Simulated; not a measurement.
**Geometry relaxation of AlN (part 1 of 2)**

AlN (F-43m, 2 atoms in the cell), computed with DFT PBE, scalar-relativistic, plane waves, PAW, no spin polarisation.

The structure derives from a Materials Project entry. It belongs to a series of runs on one base structure; here: relaxed at 6 GPa. Figures and captions count atoms from 1; the log counts them from 0 in places.

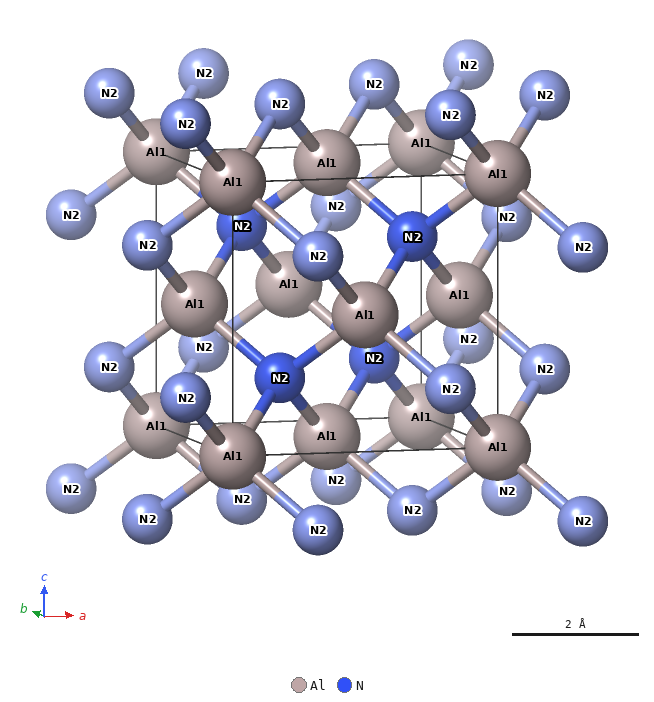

**Figure 1.** The starting structure (ball-and-stick view of the cell 4 times as large as that of the calculation, set on its symmetry axes, seen slightly off an axis; neighbours outside the cell are drawn fainter; atoms are numbered from 1 in the order of the input).

The input:
```yaml
crystal:
  lattice:
    - [0.0, 2.2015871044, 2.2015871044]
    - [2.2015871044, 0.0, 2.2015871044]
    - [2.2015871044, 2.2015871044, 0.0]
  atoms:
    - { symbol: Al, position: [0.0, 0.0, 0.0] }
    - { symbol: "N", position: [0.75, 0.75, 0.75] }
basis:
  ecutwfc: 420
kpoints:
  mp_grid: { grid: [10, 10, 10] }
hamiltonian:
  xc: pbe
scf:
  occupations: { method: fixed }
output:
  forces: true
  stress: true
  eigenvalues: true
  write_density: true
  write_potential: true
  elf: true
  volumetric_format: npy
relax:
  adjacent_minimum: "off"
  f_tol: 0.001
  max_steps: 60
  cell: { stress_tol: 0.02, p_target: 6.0 }
```

Machine: 1 thread of Arm Neoverse V2, 24 GiB of memory available, shared host.

Run as:
```bash
dft run input.yaml --threads 1 --pin off --max-ram 3072MiB --backend cpu --events-out ev --progress --plain --runs-dir out
```

Output:
```
Engine: dft, aarch64-unknown-linux-gnu
Pseudopotentials: kind: paw
Pseudopotential: Al, paw, valence charge 3, recommended cutoff 420 eV (normal), Al.paw
Pseudopotential: N, paw, valence charge 5, recommended cutoff 420 eV (normal), N.paw
Functional definition: PBE
  parameter kappa = 0.804
  parameter beta = 0.06672455060314922
  exchange = pbe_x(kappa = kappa, mu = beta*pi^2/3)
  correlation = pbe_c(beta = beta)
Crystal: 2 atoms, lattice volume = 21.342 Å³
Basis set: ecut = 420 eV, 411 PW (Γ), exchange–correlation on 48×48×48 points (8 copies of the dense FFT grid, shifted against one another)
Bands: 8, of which v1, the nominal top of the filled ones, is band 4 counted from 1 (3 counted from 0)
Symmetry: 24 space group operations
Space group: F-43m (ITA 216), of the structure as read, at distance tolerance 2.8e-5 Å
k-points: 47 of 1000 (time reversal used)
Non-local potential: Al, projectors of the file, l = 0: 2, l = 1: 2, l = 2: 1
Non-local potential: N, projectors of the file, l = 0: 2, l = 1: 2, l = 2: 1
PAW form: soft (Blöchl's): semilocal exchange-correlation on the pseudo side does not see the compensation charge
PAW one-centre angular grid: Al, 110 points (default); XC on 64 Gauss nodes
PAW one-centre angular grid: N, 110 points (default); XC on 64 Gauss nodes
Initial density: superposition of atomic densities (neutral atoms: chi_scale 0, normalization atom), corrected by the library's trained network
Initial wavefunctions: pseudopotential atomic-orbital guess
Functional: x = pbe(κ = 0.804, μ = 0.2195149727645171), c = pbe(β = 0.06672455060314922)
SCF iter   1: F=—  HF=-924.210919 eV  |F-HF|=—  |Δ(HF+E_count)|=         —  Δρ=6.97e-4  dr2=3.54e-5  ethr=1.77e-3  ⟨swp⟩=4.6  Hψ=2496  notcnv=0  defer=12
preconditioner: auto → none  [insulator: Δε(μ)=3.314 eV  Ē_g=15.171 eV  n_scr=0 (ndim 8)  ℏωp=22.7 eV  f_vac=0.000  ε∞_Penn≈3.2]
SCF iter   2: F=—  HF=-924.211060 eV  |F-HF|=—  |Δ(HF+E_count)|=   1.41e-4  Δρ=3.33e-4  dr2=7.87e-6  ethr=4.43e-7  ⟨swp⟩=2.0  Hψ=1036  notcnv=0  defer=92
SCF iter   3: F=—  HF=-924.211096 eV  |F-HF|=—  |Δ(HF+E_count)|=   3.57e-5  Δρ=1.59e-4  dr2=3.94e-6  ethr=9.83e-8  ⟨swp⟩=2.0  Hψ=564  notcnv=0  defer=92
iter 4 did not close the SCF: its close was put off for the readings that it lacked (scf_convergence_deferred on its scf_iter line)
SCF iter   4: F=-924.211096 eV  HF=-924.211096 eV  |F-HF|=8.72e-8  |Δ(HF+E_count)|=   1.69e-7  Δρ=1.72e-5  dr2=1.98e-8  ethr=4.92e-8  ⟨swp⟩=2.6  Hψ=543  notcnv=0  defer=92
iter 5 did not close the SCF: its close was put off for the readings that it lacked (scf_convergence_deferred on its scf_iter line)
SCF iter   5: F=-924.211096 eV  HF=-924.211096 eV  |F-HF|=1.77e-9  |Δ(HF+E_count)|=   8.96e-8  Δρ=3.39e-6  dr2=9.00e-10  ethr=2.47e-10  ⟨swp⟩=2.2  Hψ=540  notcnv=0  defer=92
SCF iter   6: F=-924.211096 eV  HF=-924.211096 eV  |F-HF|=1.09e-11  |Δ(HF+E_count)|=   2.01e-9  Δρ=2.85e-7  dr2=7.18e-12  ethr=1.12e-11  ⟨swp⟩=6.5  Hψ=2402  notcnv=0
SCF 1 converged in 6 iterations: F = -924.211096 eV  dr2 = 7.18e-12
  greatest PAW one-centre occupation: 0.787 electrons in one spin orbital (limit 2), on the N atom at site 1 (counted from 0), in its partial waves of l = 0
relax step   1: F+E_penalty+E_count = -924.21109637 eV  Δ(F+E_penalty+E_count) = +0.000e0 eV  max|allowed force component| = 2.220e-16 eV/Å  Δτ_max = 0.0000 Å  P = +0.003 GPa  Ω = 21.342 Å³  (6 SCF iters, dr2 threshold 1.00e-7 eV, accepted)
Crystal: 2 atoms, lattice volume = 21.011 Å³
Initial density: handed on by an earlier stage of this run
Initial wavefunctions: those handed on with the density
iter 1 solved again at ethr=3.78e-5 eV; its pass at ethr=3.10e-3 eV (dr2=3.02e-3 eV) is discarded
SCF iter   1: F=—  HF=-924.209725 eV  |F-HF|=—  |Δ(HF+E_count)|=         —  Δρ=3.57e-3  dr2=3.07e-3  ethr=3.78e-5  ⟨swp⟩=1.0  Hψ=2704  notcnv=0  defer=35
preconditioner: auto → none  [insulator: Δε(μ)=3.371 eV  Ē_g=15.345 eV  n_scr=0 (ndim 8)  ℏωp=22.9 eV  f_vac=0.000  ε∞_Penn≈3.2]
SCF iter   2: F=—  HF=-924.208945 eV  |F-HF|=—  |Δ(HF+E_count)|=   7.79e-4  Δρ=1.66e-3  dr2=4.02e-4  ethr=3.78e-5  ⟨swp⟩=2.3  Hψ=638  notcnv=0  defer=91
SCF iter   3: F=—  HF=-924.208819 eV  |F-HF|=—  |Δ(HF+E_count)|=   1.26e-4  Δρ=3.37e-4  dr2=1.68e-5  ethr=5.02e-6  ⟨swp⟩=2.4  Hψ=609  notcnv=0  defer=78
SCF iter   4: F=—  HF=-924.208863 eV  |F-HF|=—  |Δ(HF+E_count)|=   4.32e-5  Δρ=2.91e-5  dr2=8.53e-8  ethr=2.50e-9  ⟨swp⟩=7.7  Hψ=2859  notcnv=0
SCF iter   5: F=-924.208863 eV  HF=-924.208863 eV  |F-HF|=1.11e-9  |Δ(HF+E_count)|=   8.04e-8  Δρ=2.50e-6  dr2=6.97e-10  ethr=1.07e-9  ⟨swp⟩=5.3  Hψ=2060  notcnv=0
SCF 2 converged in 5 iterations: F = -924.208863 eV  dr2 = 6.97e-10
  greatest PAW one-centre occupation: 0.788 electrons in one spin orbital (limit 2), on the N atom at site 1 (counted from 0), in its partial waves of l = 0
relax step   2: F+E_penalty+E_count = -924.20886266 eV  Δ(F+E_penalty+E_count) = +2.234e-3 eV  max|allowed force component| = 7.633e-17 eV/Å  Δτ_max = 0.0000 Å  P = +3.186 GPa  Ω = 21.011 Å³  energy of the carried Pulay correction = +1.018e-3 eV  (5 SCF iters, dr2 threshold 2.00e-7 eV, accepted)
Crystal: 2 atoms, lattice volume = 20.727 Å³
iter 1 solved again at ethr=2.92e-5 eV; its pass at ethr=3.10e-3 eV (dr2=2.34e-3 eV) is discarded
SCF iter   1: F=—  HF=-924.202205 eV  |F-HF|=—  |Δ(HF+E_count)|=         —  Δρ=3.17e-3  dr2=2.37e-3  ethr=2.92e-5  ⟨swp⟩=1.0  Hψ=2692  notcnv=0  defer=31
preconditioner: auto → none  [insulator: Δε(μ)=3.372 eV  Ē_g=15.476 eV  n_scr=0 (ndim 8)  ℏωp=23.1 eV  f_vac=0.000  ε∞_Penn≈3.2]
SCF iter   2: F=—  HF=-924.201594 eV  |F-HF|=—  |Δ(HF+E_count)|=   6.11e-4  Δρ=1.44e-3  dr2=2.95e-4  ethr=2.92e-5  ⟨swp⟩=2.3  Hψ=639  notcnv=0  defer=92
SCF iter   3: F=—  HF=-924.201502 eV  |F-HF|=—  |Δ(HF+E_count)|=   9.29e-5  Δρ=2.96e-4  dr2=1.26e-5  ethr=3.69e-6  ⟨swp⟩=2.4  Hψ=604  notcnv=0  defer=71
SCF iter   4: F=—  HF=-924.201539 eV  |F-HF|=—  |Δ(HF+E_count)|=   3.77e-5  Δρ=2.62e-5  dr2=6.77e-8  ethr=2.50e-9  ⟨swp⟩=7.5  Hψ=2806  notcnv=0
SCF iter   5: F=-924.201539 eV  HF=-924.201539 eV  |F-HF|=8.10e-10  |Δ(HF+E_count)|=   6.16e-8  Δρ=2.12e-6  dr2=4.82e-10  ethr=8.46e-10  ⟨swp⟩=5.3  Hψ=2054  notcnv=0
SCF 3 converged in 5 iterations: F = -924.201539 eV  dr2 = 4.82e-10
  greatest PAW one-centre occupation: 0.789 electrons in one spin orbital (limit 2), on the N atom at site 1 (counted from 0), in its partial waves of l = 0
relax step   3: F+E_penalty+E_count = -924.20153933 eV  Δ(F+E_penalty+E_count) = +7.323e-3 eV  max|allowed force component| = 4.626e-17 eV/Å  Δτ_max = 0.0000 Å  P = +6.110 GPa  Ω = 20.727 Å³  energy of the carried Pulay correction = +1.905e-3 eV  (5 SCF iters, dr2 threshold 2.00e-7 eV, accepted)
Crystal: 2 atoms, lattice volume = 20.738 Å³
iter 1 solved again at ethr=4.17e-8 eV; its pass at ethr=3.10e-3 eV (dr2=3.34e-6 eV) is discarded
SCF iter   1: F=—  HF=-924.201863 eV  |F-HF|=—  |Δ(HF+E_count)|=         —  Δρ=1.19e-4  dr2=3.36e-6  ethr=4.17e-8  ⟨swp⟩=1.0  Hψ=2619  notcnv=0
preconditioner: auto → none  [insulator: Δε(μ)=3.326 eV  Ē_g=15.449 eV  n_scr=0 (ndim 8)  ℏωp=23.1 eV  f_vac=0.000  ε∞_Penn≈3.2]
SCF iter   2: F=—  HF=-924.201904 eV  |F-HF|=—  |Δ(HF+E_count)|=   4.10e-5  Δρ=5.28e-5  dr2=3.98e-7  ethr=4.17e-8  ⟨swp⟩=2.3  Hψ=543  notcnv=0
SCF iter   3: F=-924.201904 eV  HF=-924.201904 eV  |F-HF|=7.88e-9  |Δ(HF+E_count)|=   1.31e-7  Δρ=1.03e-5  dr2=1.52e-8  ethr=3.76e-10  ⟨swp⟩=6.3  Hψ=2550  notcnv=0
SCF 4 converged in 3 iterations: F = -924.201904 eV  dr2 = 1.52e-8
relax step   4: F+E_penalty+E_count = -924.20190358 eV  Δ(F+E_penalty+E_count) = -3.643e-4 eV  max|allowed force component| = 3.238e-17 eV/Å  Δτ_max = 0.0000 Å  P = +5.999 GPa  Ω = 20.738 Å³  energy of the carried Pulay correction = +1.872e-3 eV  (3 SCF iters, dr2 threshold 3.01e-8 eV, accepted)
Initial wavefunctions: pseudopotential atomic-orbital guess (no wavefunctions were taken with the density)
iter 1 solved again at ethr=3.87e-8 eV; its pass at ethr=3.10e-3 eV (dr2=3.09e-6 eV) is discarded
SCF iter   1: F=—  HF=-924.200202 eV  |F-HF|=—  |Δ(HF+E_count)|=         —  Δρ=1.52e-4  dr2=6.76e-7  ethr=3.87e-8  ⟨swp⟩=3.0  Hψ=3511  notcnv=0  defer=40
preconditioner: auto → none  [insulator: Δε(μ)=3.328 eV  Ē_g=15.450 eV  n_scr=0 (ndim 8)  ℏωp=23.1 eV  f_vac=0.000  ε∞_Penn≈3.2]
SCF iter   2: F=—  HF=-924.200245 eV  |F-HF|=—  |Δ(HF+E_count)|=   4.25e-5  Δρ=7.44e-5  dr2=1.84e-7  ethr=8.45e-9  ⟨swp⟩=2.1  Hψ=542  notcnv=0  defer=13
SCF iter   3: F=—  HF=-924.200245 eV  |F-HF|=—  |Δ(HF+E_count)|=   5.21e-7  Δρ=2.82e-5  dr2=4.42e-8  ethr=2.30e-9  ⟨swp⟩=2.7  Hψ=552  notcnv=0  defer=13
SCF iter   4: F=—  HF=-924.200245 eV  |F-HF|=—  |Δ(HF+E_count)|=   6.40e-8  Δρ=2.47e-6  dr2=3.42e-10  ethr=5.53e-10  ⟨swp⟩=2.0  Hψ=564  notcnv=0  defer=13
SCF iter   5: F=-924.200245 eV  HF=-924.200245 eV  |F-HF|=2.73e-12  |Δ(HF+E_count)|=  4.63e-10  Δρ=1.84e-7  dr2=2.58e-12  ethr=1.00e-12  ⟨swp⟩=4.5  Hψ=2223  notcnv=0
SCF 5 converged in 5 iterations: F = -924.200245 eV  dr2 = 2.58e-12
relax step   5: F+E_penalty+E_count = -924.20024541 eV  Δ(F+E_penalty+E_count) = +1.658e-3 eV  max|allowed force component| = 3.701e-17 eV/Å  Δτ_max = 0.0000 Å  P = +5.855 GPa  Ω = 20.738 Å³  stress off target by 1.45e-1 GPa  SCF on the basis re-selected at this cell (its energy is not comparable with the rows above)  (5 SCF iters)
basis re-selected at this cell: Δ(F+E_penalty+E_count) = +1.658e-3 eV, ΔP = -0.144 GPa vs the last step (what re-selecting the basis moved, of the pressure what is left beyond the Pulay correction that the steps carried, after the strain that the cell walked since its last selection, with what the two solves' SCF thresholds leave and, on support functions, any second-order correction that the steps lacked; it is no measure of the basis error at this ecutwfc). This SCF's stress stands 1.45e-1 GPa from its target on what of the cell is left free (relax.cell.stress_tol is 2.00e-2 GPa) and its largest allowed force component is 3.70e-17 eV/Å (relax.f_tol is 1.00e-3 eV/Å): not within both, so this SCF does not close the relaxation
Crystal: 2 atoms, lattice volume = 20.724 Å³
iter 1 solved again at ethr=7.16e-8 eV; its pass at ethr=3.10e-3 eV (dr2=5.73e-6 eV) is discarded
SCF iter   1: F=—  HF=-924.199739 eV  |F-HF|=—  |Δ(HF+E_count)|=         —  Δρ=1.57e-4  dr2=5.81e-6  ethr=7.16e-8  ⟨swp⟩=1.0  Hψ=2618  notcnv=0
preconditioner: auto → none  [insulator: Δε(μ)=3.331 eV  Ē_g=15.458 eV  n_scr=0 (ndim 8)  ℏωp=23.1 eV  f_vac=0.000  ε∞_Penn≈3.2]
SCF iter   2: F=—  HF=-924.199780 eV  |F-HF|=—  |Δ(HF+E_count)|=   4.05e-5  Δρ=7.23e-5  dr2=7.39e-7  ethr=7.16e-8  ⟨swp⟩=2.2  Hψ=541  notcnv=0
SCF iter   3: F=-924.199779 eV  HF=-924.199779 eV  |F-HF|=1.03e-8  |Δ(HF+E_count)|=   2.32e-7  Δρ=1.52e-5  dr2=3.23e-8  ethr=6.60e-10  ⟨swp⟩=6.3  Hψ=2551  notcnv=0
SCF 6 converged in 3 iterations: F = -924.199779 eV  dr2 = 3.23e-8
relax step   6: F+E_penalty+E_count = -924.19977930 eV  Δ(F+E_penalty+E_count) = +4.661e-4 eV  max|allowed force component| = 4.163e-17 eV/Å  Δτ_max = 0.0000 Å  P = +5.999 GPa  Ω = 20.724 Å³  energy of the carried Pulay correction = +4.335e-5 eV  (3 SCF iters, dr2 threshold 5.28e-8 eV, accepted)
iter 1 solved again at ethr=4.33e-8 eV; its pass at ethr=3.10e-3 eV (dr2=3.46e-6 eV) is discarded
```

Time and hardware: the PBE cell relaxation behind this (2 atoms in its input) needed 9.3 s of wall time on one thread of Arm Neoverse V2. The machine was shared, so the time is rough. The program was a development build.
